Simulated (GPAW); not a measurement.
# O K-edge XANES of Ag2PdO2 (Immm), part 2 of 3

Aim: the dependence of the O K near-edge features of Ag2PdO2 (Immm) on volume.

GPAW 26.7.0; X-ray absorption from dipole matrix elements to empty bands, plane-wave PAW LDA.

So far. Step 2 (Ground state of the crystal): The mesh shows no gap, so the system is treated as a metal and the core electron is put at the Fermi level (neutral cell).

### 4. Spectrum with XCH, O atom 4

The holes are 5.5 Å apart. In GPAW the data set carries the hole's charge, so charge=0 means a charged cell and charge=-1 a neutral one. The excited electron is kept in the cell, where it fills the lowest empty states and screens the hole. After the field has converged, empty bands are computed with the density fixed and the dipole matrix elements are summed.

The absorber has 2 Pd at 2.03 Å and 2 Ag at 2.28 Å (4-fold, site symmetry mm2).

File xas.py:

```python
import numpy as np
from ase import Atoms
from ase.parallel import parprint, paropen
from gpaw import GPAW, PW, FermiDirac, Mixer, MixerDif, setup_paths
from gpaw.test import gen
setup_paths.insert(0, '.')
gen('O', name='fch1s', xcname='LDA', corehole=(1, 0, 1), write_xml=True)
from gpaw.mpi import world
world.barrier()

atoms = Atoms('Ag4Pd2O4',
    cell=[[3.00803, -4.55523, 0],
     [3.00803, 4.55523, 0],
     [-1.504015, 2.277615, 4.94885]],
    scaled_positions=[[0.64242, 0, 0.28484],
     [0.14242, 0.5, 0.28484],
     [0.35758, 0, 0.71516],
     [0.85758, 0.5, 0.71516],
     [0, 0, 0],
     [0.5, 0.5, 0],
     [0.3873, 0.25, 0.2746],
     [0.8873, 0.75, 0.2746],
     [0.1127, 0.25, 0.7254],
     [0.6127, 0.75, 0.7254]],
    pbc=True)
atoms.calc = calc = GPAW(legacy_gpaw=True, mode=PW(500), xc='LDA', setups={6: 'fch1s'},
    kpts={'size': (4, 3, 4), 'gamma': True}, occupations=FermiDirac(0.1),
    charge=-1, mixer=Mixer(0.1, 5, 50), maxiter=150,
    convergence={'density': 0.0001}, txt='scf.txt')
energy = atoms.get_potential_energy() + calc.get_reference_energy()
ef = calc.get_fermi_level()
out = dict(energy=energy, fermi=ef, forces=atoms.get_forces().tolist())
parprint(f'all-electron energy {energy:.4f} eV, Fermi level {ef:.4f} eV')
ev = np.array([[calc.get_eigenvalues(k, s) for k in range(len(calc.get_ibz_k_points()))] for s in range(calc.get_number_of_spins())])
out['homo'], out['lumo'], out['counts'] = ev[ev < ef].max(), ev[ev > ef].min(), sorted(set((ev < ef).sum((0, 2)).tolist()))
out['filled'] = (ev[:, 0] < ef).sum(1).tolist()

from ase.units import Ha
from gpaw.xas import dipole_matrix_elements
nb = int(calc.get_number_of_electrons() / 2) + 94
top, nb = nb, nb + 8 + nb // 12
nscf = calc.fixed_density(kpts={'size': (5, 4, 5), 'gamma': True}, nbands=nb,
    convergence={'bands': top, 'eigenstates': 1e-5}, maxiter=60, txt='nscf.txt')
cell = atoms.cell.array
ops = [cell.T @ U.T @ np.linalg.inv(cell.T) for U in nscf.wfs.kd.symmetry.op_scc]
E = np.arange(-6, 34, 0.1)
fwhm = np.interp(E, [4, 25], [0.9, 3.5])
Y, X, zero, highest = 0, 0, 1e9, 1e9
for spin in range(nscf.get_number_of_spins()):
    wfs = nscf.wfs
    A = dipole_matrix_elements(wfs.setups[6])
    eps = np.zeros((wfs.kd.nibzkpts, nb))
    d = np.zeros((3, A.shape[1], wfs.kd.nibzkpts, nb), complex)
    for kpt in wfs.kpt_u:
        if kpt.s == spin and 6 in kpt.P_ani:
            eps[kpt.k] = kpt.eps_n * Ha
            d[:, :, kpt.k] = (kpt.weight * wfs.nspins / 2) ** 0.5 * np.inner(A, kpt.P_ani[6])
    world.sum(eps)
    world.sum(d)
    T = np.einsum('amkn,bmkn->abkn', d, d.conj()).real
    T = sum(np.einsum('ai,ijkn,bj->abkn', R, T, R) for R in ops) / len(ops)
    empty = eps > ef
    zero, highest = min(zero, eps[empty].min()), min(highest, eps[:, top - 1].min())
    lines = [(eps, T, empty)] if spin == 0 else lines + [(eps, T, empty)]
for eps, T, empty in lines:
    f = np.einsum('aakn->akn', T).reshape(3, -1)
    x = eps.ravel() - zero
    w = np.interp(x, E, fwhm) / 2.35482
    g = np.exp(-0.5 * ((E[:, None] - x) / w) ** 2) / (w * (2 * np.pi) ** 0.5)
    Y = Y + (f * empty.ravel()) @ g.T
    X = X + (f * ~empty.ravel()) @ g.T
out.update(E=E.round(2).tolist(), xas=Y.tolist(), xes=X.tolist(), zero=zero, valid=highest - zero, nk=len(eps), nb=nb)
for i in range(0, len(E), 10):
    parprint(f'{E[i]:7.2f}', *(f'{v:10.3e}' for v in Y[:, i]))
import json
with paropen('out.json', 'w') as f:
    json.dump(out, f)
```

Launch:

```bash
> OMP_NUM_THREADS=1 mpirun -n 2 gpaw python xas.py
```

Numbers of over 12 decimals in the logs are rounded to 6 here.

What it wrote:

```text
Input parameters:
  charge: -1
  convergence: {density: 0.0001}
  kpts: {gamma: True,
         size: (4, 3, 4)}
  maxiter: 150
  mixer: {backend: pulay,
          beta: 0.1,
          method: separate,
          nmaxold: 5,
          weight: 50}
  mode: {ecut: 500.0,
         name: pw}
  occupations: {fixmagmom: False,
                name: fermi-dirac,
                width: 0.1}
  setups: {6: fch1s}

Initialize ...

[... PAW data sets ...]

Reference energy: -859615.250757  # eV

Spin-paired calculation

[... convergence settings ...]
Symmetries present (total): 1
  [... symmetry matrices ...]

48 k-points: 4 x 3 x 4 Monkhorst-Pack grid + [1/8,0.000000,1/8]
26 k-points in the irreducible part of the Brillouin zone
       k-points in crystal coordinates                weights
   0:     0.00000000    0.00000000    0.00000000          1/48
   1:     0.00000000    0.00000000    0.25000000          2/48
   2:     0.00000000    0.00000000    0.50000000          1/48
   3:     0.00000000    0.33333333   -0.25000000          2/48
   4:     0.00000000    0.33333333    0.00000000          2/48
   5:     0.00000000    0.33333333    0.25000000          2/48
   6:     0.00000000    0.33333333    0.50000000          2/48
   7:     0.25000000   -0.33333333   -0.25000000          2/48
   8:     0.25000000   -0.33333333    0.00000000          2/48
   9:     0.25000000   -0.33333333    0.25000000          2/48
          ...
  25:     0.50000000    0.33333333    0.50000000          2/48

Wave functions: Plane wave expansion
  Cutoff energy: 500.000 eV
  Number of coefficients (min, max): 3428, 3461
  Pulay-stress correction: 0.000000 eV/Ang^3 (de/decut=0.000000)
  Using FFTW library
  Wavefunction extrapolation:
    Improved wavefunction reuse through dual PAW basis

Occupation numbers: Fermi-Dirac:
  width: 0.1000  # eV

Eigensolver
   Davidson(niter=2)

Densities:
  Coarse grid: 30*30*30 grid
  Fine grid: 60*60*60 grid
  Total Charge: 0.000000

Density mixing:
  Method: separate
  Backend: pulay
  Linear mixing parameter: 0.1
  old densities: 5
  Width of damping distribution: 1.1
  Damping of long wavelength oscillations: 50

[... Hamiltonian set-up ...]
Number of atoms: 10
Number of atomic orbitals: 88
Number of bands in calculation: 79
Number of valence electrons: 125
Bands to converge: occupied

... initialized

Initializing position-dependent things.

Density initialized from atomic densities
Creating initial wave functions:
  79 bands from LCAO basis set

          O      O
        Ag      Ag
             Ag

            O       O
        Pd Ag   Pd

Atomic positions and initial magnetic moments

Positions:
   0 Ag     1.504015   -2.277615    1.409630    ( 0.0000,  0.0000,  0.0000)
   1 Ag     1.504015    2.277615    1.409630    ( 0.0000,  0.0000,  0.0000)
   2 Ag    -0.000000    0.000000    3.539220    ( 0.0000,  0.0000,  0.0000)
   3 Ag     3.008030   -0.000000    3.539220    ( 0.0000,  0.0000,  0.0000)
   4 Pd     0.000000    0.000000    0.000000    ( 0.0000,  0.0000,  0.0000)
   5 Pd     3.008030    0.000000    0.000000    ( 0.0000,  0.0000,  0.0000)
   6 O      1.504015    0.000000    1.358954    ( 0.0000,  0.0000,  0.0000)
   7 O      4.512045    0.000000    1.358954    ( 0.0000,  0.0000,  0.0000)
   8 O     -0.000000    2.277615    3.589896    ( 0.0000,  0.0000,  0.0000)
   9 O      3.008030    2.277615    3.589896    ( 0.0000,  0.0000,  0.0000)

Unit cell:
           periodic     x           y           z      points  spacing
  1. axis:    yes    3.008030   -4.555230    0.000000    30     0.1492
  2. axis:    yes    3.008030    4.555230    0.000000    30     0.1673
  3. axis:    yes   -1.504015    2.277615    4.948850    30     0.1650

  Lengths:   5.458788   5.458788   5.651611
  Angles:   79.067535 118.877651 113.122727

Effective grid spacing dv^(1/3) = 0.1713

iter:   1   -86.713594
iter:   2   -74.222036   -0.92  -1.22
iter:   3   -68.373130   -1.01  -1.42
iter:   4   -67.043361   -1.53  -1.61
iter:   5   -66.865660   -2.80  -1.74
iter:   6   -66.611076   -2.59  -1.84
iter:   7   -66.582991   -3.25  -2.50
iter:   8   -66.579891c  -3.95  -2.72
iter:   9   -66.578649c  -4.56  -2.89
iter:  10   -66.577617c  -4.47  -3.00
iter:  11   -66.577541c  -5.31  -3.37
iter:  12   -66.577476c  -5.70  -3.55
iter:  13   -66.577444c  -5.94  -3.64
iter:  14   -66.577494c  -6.17  -3.83
iter:  15   -66.577484c  -6.92  -4.18c
iter:  16   -66.577466c  -6.84  -4.33c
iter:  17   -66.577465c  -7.70c -4.76c

Converged after 17 iterations.

Dipole moment: (-0.080927, -0.146590, -0.128251) |e|*Ang

Energy contributions relative to reference atoms: (reference = -859615.250757)

Kinetic:        +53.766804
Potential:      -66.536373
External:        +0.000000
XC:             -53.356236
Entropy (-ST):   -0.081573
Local:           -0.410873
SIC:             +0.000000
--------------------------
Free energy:    -66.618251
Extrapolated:   -66.577465

Showing only first 2 kpts
 Kpt  Band  Eigenvalues  Occupancy
  0    60      6.17417    1.99992
  0    61      6.44947    1.99880
  0    62      6.57478    1.99579
  0    63      7.85625    0.00258

  1    60      6.18470    1.99991
  1    61      6.58724    1.99523
  1    62      6.79647    1.96201
[...]
Fermi level: 7.19090

No gap
No difference between direct/indirect transitions

Forces in eV/Ang:
  0 Ag   -0.01504   -0.77618   -0.01244
  1 Ag    0.01507    0.77623   -0.01245
  2 Ag   -0.15384    0.06186    0.26502
  3 Ag    0.15377   -0.06194    0.26499
  4 Pd   -1.01262    0.00273   -1.01287
  5 Pd    1.01267   -0.00270   -1.01288
  6 O     0.00004   -0.00004    1.50127
  7 O     0.00001   -0.00001    0.23335
  8 O    -0.00001    0.00002   -0.16371
  9 O    -0.00001    0.00001   -0.05212
Scalar-relativistic atomic LDA calculation for O (Oxygen, Z=8)
Core hole in 1s state (1s occupation: 1.0)
300 radial gridpoints.
|------------------------------------------------|
|------------------------------------------------|
[... the atom generator's iteration count ...]

Energy contributions:
-------------------------
Kinetic:      +54.046737
XC:            -5.876031
Potential:   -102.458324
-------------------------
Total:        -54.287618

state      eigenvalue         ekin         rmax
-----------------------------------------------
1s^1.0 :   -21.731873    30.611423        0.127
2s^2.0 :    -1.594915     4.066245        0.801
2p^4.0 :    -1.067100     3.825706        0.682
-----------------------------------------------
(units: Bohr and Hartree)

Generating PAW setup
Kinetic energy of the core from tauc = 30.636371
Cutoffs:
rc(s)=1.300
rc(p)=1.130
rc(d)=1.170
rc(vbar)=1.300
rc(comp)=1.260
rc(nct)=1.300

Kinetic energy of the core states: 30.611423
Charge: 1.0
Core electrons: 1.0
Valence electrons: 6.0
Pseudo-core charge: 0.000198
Shape function alpha=6.299
Pseudo-electron charge 5.280306
state    eigenvalue         norm
--------------------------------
2s(2) :    -1.594915     1.065643
*s    :    -0.594915
2p(4) :    -1.067100     0.787205
*p    :    -0.067100
*d    :     0.000000
--------------------------------

Diagonalizing with gridspacing h=0.050

state   all-electron     PAW
-------------------------------
2s:      -1.594915    -1.596334
2p:      -1.067100    -1.073375
*d:                   -0.060686
*f:                   -0.013559
-------------------------------
all-electron energy -859681.8282 eV, Fermi level 7.1909 eV
[...]
31.00  5.154e-05  5.288e-05  4.136e-05
  32.00  5.523e-05  4.840e-05  4.324e-05
  33.00  5.844e-05  4.320e-05  4.678e-05
```

Wall time 6.8 min (2 MPI ranks of Arm Neoverse V2, shared host); peak memory 0.74 GiB; 14 min of CPU time.

The O K spectrum, O atom 4, excited-electron core hole (neutral cell) (energy from the lowest empty level; intensity scaled to a mean of 1 over the first 20 eV; polarised curves are means over the symmetry-equivalent atoms):

| E (eV) | isotropic | ε ∥ x | ε ∥ y | ε ∥ z |
| --- | --- | --- | --- | --- |
| -2.0 | 0.00 | 0.00 | 0.00 | 0.00 |
| -0.5 | 0.21 | 0.24 | 0.09 | 0.29 |
| 1.0 | 2.62 | 3.55 | 2.53 | 1.80 |
| 2.5 | 0.81 | 0.67 | 0.71 | 1.06 |
| 4.0 | 1.02 | 0.77 | 1.31 | 0.98 |
| 5.5 | 1.10 | 0.81 | 1.29 | 1.21 |
| 7.0 | 1.33 | 1.83 | 0.97 | 1.17 |
| 8.5 | 0.78 | 1.16 | 0.57 | 0.60 |
| 10.0 | 0.83 | 0.89 | 0.89 | 0.71 |
| 11.5 | 0.99 | 1.13 | 0.92 | 0.92 |
| 13.0 | 1.01 | 1.15 | 0.85 | 1.04 |
| 14.5 | 1.05 | 1.06 | 0.98 | 1.10 |
| 16.0 | 0.73 | 0.70 | 0.65 | 0.85 |
| 17.5 | 0.53 | 0.40 | 0.50 | 0.69 |
| 19.0 | 0.57 | 0.38 | 0.50 | 0.82 |
| 20.5 | 0.70 | 0.49 | 0.67 | 0.92 |
| 22.0 | 0.85 | 0.66 | 1.00 | 0.88 |
| 23.5 | 1.02 | 0.97 | 1.25 | 0.86 |
| 25.0 | 1.14 | 1.25 | 1.26 | 0.91 |
| 26.5 | 1.06 | 1.17 | 1.12 | 0.89 |
| 28.0 | 0.88 | 0.91 | 0.97 | 0.76 |
| 29.5 | 0.81 | 0.80 | 0.94 | 0.69 |
| 31.0 | 0.81 | 0.86 | 0.88 | 0.69 |

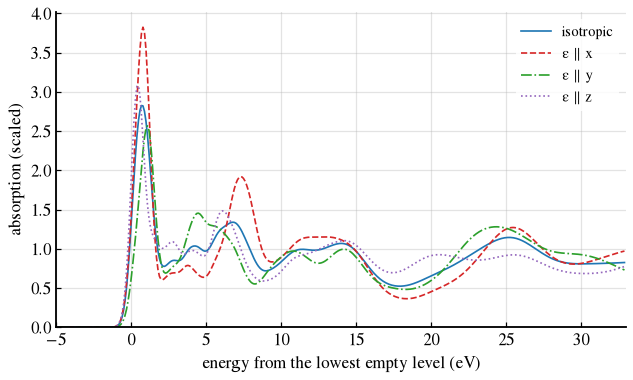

The O K edge, O atom 4, excited-electron core hole (neutral cell): main maxima at 0.7, 6.8 and 14.0 eV.

Main maxima below 24 eV (height): 0.7 eV (2.82), 4.2 eV (1.04), 6.8 eV (1.34) and 14.0 eV (1.07). A K edge sees empty p states; the first features are O p mixed into the empty d states of the Pd neighbours, and the broad ones above probably into the cations' higher empty bands.

The total-energy difference is 533.94 eV. One term is added: -8.83 eV, since the hole is spin-paired here and a spin-polarised one costs that much less in the free atom (computed apart). The photon energy is then 525.11 eV. The functional leaves an error in such absolute values: in the free atom LDA prices this hole 4.1 eV below PBE (computed apart), and PBE is itself good to a few eV.

### 5. Reference energy of the supercell

The cell and mesh change for the next run, so it gets a reference energy of its own.

The cell differs from the one that the last finished run ended in (a 5.459 → 5.347 Å, b 5.459 → 5.347 Å, c 5.652 → 5.536 Å).

File scf.py:

```python
import numpy as np
from ase import Atoms
from ase.parallel import parprint, paropen
from gpaw import GPAW, PW, FermiDirac, Mixer, MixerDif, setup_paths
from gpaw.test import gen
setup_paths.insert(0, '.')
gen('O', name='nch1s', xcname='LDA', corehole=(1, 0, 0), write_xml=True)
from gpaw.mpi import world
world.barrier()

atoms = Atoms('Ag4Pd2O4',
    cell=[[2.9466244, -4.46224003, 0],
     [2.9466244, 4.46224003, 0],
     [-1.4733122, 2.23112002, 4.84782471]],
    scaled_positions=[[0.64242, 0, 0.28484],
     [0.14242, 0.5, 0.28484],
     [0.35758, 0, 0.71516],
     [0.85758, 0.5, 0.71516],
     [0, 0, 0],
     [0.5, 0.5, 0],
     [0.3873, 0.25, 0.2746],
     [0.8873, 0.75, 0.2746],
     [0.1127, 0.25, 0.7254],
     [0.6127, 0.75, 0.7254]],
    pbc=True)
atoms.calc = calc = GPAW(legacy_gpaw=True, mode=PW(500), xc='LDA', setups={6: 'nch1s'},
    kpts={'size': (4, 4, 4), 'gamma': True}, occupations=FermiDirac(0.1),
    charge=0, mixer=Mixer(0.1, 5, 50), maxiter=150,
    convergence={'density': 0.0001}, txt='scf.txt')
energy = atoms.get_potential_energy() + calc.get_reference_energy()
ef = calc.get_fermi_level()
out = dict(energy=energy, fermi=ef, forces=atoms.get_forces().tolist())
parprint(f'all-electron energy {energy:.4f} eV, Fermi level {ef:.4f} eV')
ev = np.array([[calc.get_eigenvalues(k, s) for k in range(len(calc.get_ibz_k_points()))] for s in range(calc.get_number_of_spins())])
out['homo'], out['lumo'], out['counts'] = ev[ev < ef].max(), ev[ev > ef].min(), sorted(set((ev < ef).sum((0, 2)).tolist()))
out['filled'] = (ev[:, 0] < ef).sum(1).tolist()
import json
with paropen('out.json', 'w') as f:
    json.dump(out, f)
```

Launch:

```bash
> OMP_NUM_THREADS=1 mpirun -n 2 gpaw python scf.py
```

What it wrote:

```text
Input parameters:
  convergence: {density: 0.0001}
  kpts: {gamma: True,
         size: (4, 4, 4)}
  maxiter: 150
  mixer: {backend: pulay,
          beta: 0.1,
          method: separate,
          nmaxold: 5,
          weight: 50}
  mode: {ecut: 500.0,
         name: pw}
  occupations: {fixmagmom: False,
                name: fermi-dirac,
                width: 0.1}
  setups: {6: nch1s}

Initialize ...

[...]
2s(2) :    -0.872866     1.079797
*s    :     0.127134
2p(4) :    -0.337925     0.876472
*p    :     0.662075
*d    :     0.000000
--------------------------------

Diagonalizing with gridspacing h=0.050

state   all-electron     PAW
-------------------------------
2s:      -0.872866    -0.873954
2p:      -0.337925    -0.341740
*d:                    0.050276
*f:                    0.077289
-------------------------------
all-electron energy -860215.8787 eV, Fermi level 7.6943 eV
[key lines of the parts left out:]
Converged after 16 iterations.
Dipole moment: (0.000000, 0.000000, -0.000000) |e|*Ang
Free energy:    -49.978433
Fermi level: 7.69432
```

Wall time 1.9 min (2 MPI ranks); peak memory 0.36 GiB.

Reference energy: -860215.879 eV with the cores included.

### 6. Spectrum with XCH, O atom 4

Shorter bonds are expected to push antibonding states and scattering resonances up, and longer ones down; the cell is scaled to test that.

Changed against the first core-hole run: volume scale from 1 to 0.94; the field's mesh follows (4×3×4 to 4×4×4).

Edit xas.py of step 4 so:

```diff
@@ -11,5 +11,5 @@
 atoms = Atoms('Ag4Pd2O4',
-    cell=[[3.00803, -4.55523, 0],
-     [3.00803, 4.55523, 0],
-     [-1.504015, 2.277615, 4.94885]],
+    cell=[[2.9466244, -4.46224003, 0],
+     [2.9466244, 4.46224003, 0],
+     [-1.4733122, 2.23112002, 4.84782471]],
     scaled_positions=[[0.64242, 0, 0.28484],
@@ -26,3 +26,3 @@
 atoms.calc = calc = GPAW(legacy_gpaw=True, mode=PW(500), xc='LDA', setups={6: 'fch1s'},
-    kpts={'size': (4, 3, 4), 'gamma': True}, occupations=FermiDirac(0.1),
+    kpts={'size': (4, 4, 4), 'gamma': True}, occupations=FermiDirac(0.1),
     charge=-1, mixer=Mixer(0.1, 5, 50), maxiter=150,
@@ -39,3 +39,3 @@
 from gpaw.xas import dipole_matrix_elements
-nb = int(calc.get_number_of_electrons() / 2) + 94
+nb = int(calc.get_number_of_electrons() / 2) + 89
 top, nb = nb, nb + 8 + nb // 12
```

Launch:

```bash
> OMP_NUM_THREADS=1 mpirun -n 2 gpaw python xas.py
```

What it wrote:

```text
Input parameters:
  charge: -1
  convergence: {density: 0.0001}
  kpts: {gamma: True,
         size: (4, 4, 4)}
  maxiter: 150
  mixer: {backend: pulay,
          beta: 0.1,
          method: separate,
          nmaxold: 5,
          weight: 50}
  mode: {ecut: 500.0,
         name: pw}
  occupations: {fixmagmom: False,
                name: fermi-dirac,
                width: 0.1}
  setups: {6: fch1s}

Initialize ...

[...]
*p    :    -0.067100
*d    :     0.000000
--------------------------------

Diagonalizing with gridspacing h=0.050

state   all-electron     PAW
-------------------------------
2s:      -1.594915    -1.596334
2p:      -1.067100    -1.073375
*d:                   -0.060686
*f:                   -0.013559
-------------------------------
all-electron energy -859681.6216 eV, Fermi level 8.1994 eV
[...]
32.00  5.078e-05  5.166e-05  4.111e-05
  33.00  5.524e-05  4.806e-05  4.273e-05
[key lines of the parts left out:]
Converged after 17 iterations.
Dipole moment: (-0.081734, -0.143923, -0.119360) |e|*Ang
Free energy:    -66.412514
Fermi level: 8.19940
```

It took 6.4 min on 2 MPI ranks; peak memory 0.73 GiB; 13 min of CPU time.

| E (eV) | first run | this run |
| --- | --- | --- |
| -2.0 | 0.00 | 0.00 |
| -1.0 | 0.01 | 0.01 |
| 0.0 | 1.27 | 1.20 |
| 1.0 | 2.62 | 2.76 |
| 2.0 | 0.81 | 0.80 |
| 3.0 | 0.85 | 0.87 |
| 4.0 | 1.02 | 1.00 |
| 5.0 | 0.97 | 0.95 |
| 6.0 | 1.25 | 1.16 |
| 7.0 | 1.33 | 1.31 |
| 8.0 | 0.96 | 1.04 |
| 9.0 | 0.72 | 0.72 |
| 10.0 | 0.83 | 0.76 |
| 11.0 | 0.98 | 0.92 |
| 12.0 | 0.98 | 0.97 |
| 13.0 | 1.01 | 0.97 |
| 14.0 | 1.07 | 1.03 |
| 15.0 | 0.97 | 1.02 |
| 16.0 | 0.73 | 0.84 |
| 17.0 | 0.57 | 0.64 |
| 18.0 | 0.52 | 0.54 |
| 19.0 | 0.57 | 0.54 |
| 20.0 | 0.65 | 0.60 |
| 21.0 | 0.74 | 0.68 |
| 22.0 | 0.85 | 0.76 |
| 23.0 | 0.97 | 0.86 |
| 24.0 | 1.08 | 0.97 |
| 25.0 | 1.14 | 1.08 |
| 26.0 | 1.11 | 1.14 |
| 27.0 | 1.00 | 1.08 |
| 28.0 | 0.88 | 0.96 |
| 29.0 | 0.82 | 0.85 |
| 30.0 | 0.81 | 0.79 |
| 31.0 | 0.81 | 0.78 |
| 32.0 | 0.82 | 0.79 |

Against the first run the r.m.s. difference is 6 %. The highest intensity below 16 eV goes from 0.7 eV (2.82) to 0.8 eV (2.91).

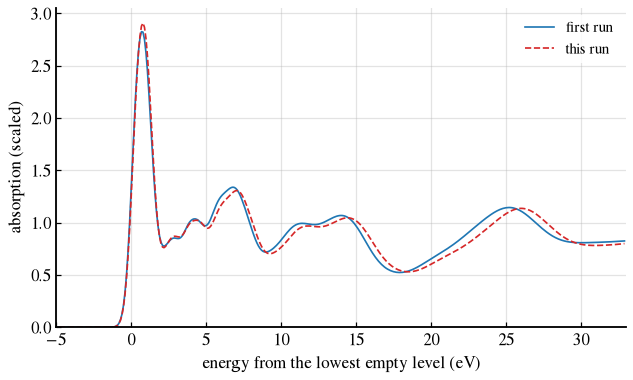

The effect of the change (volume scale from 1 to 0.94).

The photon energy of the zero moves by +0.32 eV.

(Part 2 of 3 ends here.)

[Banner, clock and machine lines of the logs are left out without a mark of their own.]

[Logs are printed without paths, hosts, clocks, repeated set-up lines and the standing remarks that a program may print on its own settings, such as how far it seeks lower states.]

[Hosts, paths, dates, database ids (printed as entryN), source tags and the programs' standing remarks are cut or masked in the printed files.]

[Lists of maxima count a maximum above −3 eV only where it reaches 4 % of the highest in the window and stands out from its surroundings by 2 % of it (1.5 % where it reaches 55 %); shoulders and weaker maxima are passed over, and of the rest the first, up to two pre-edge ones and the few strongest are named.]
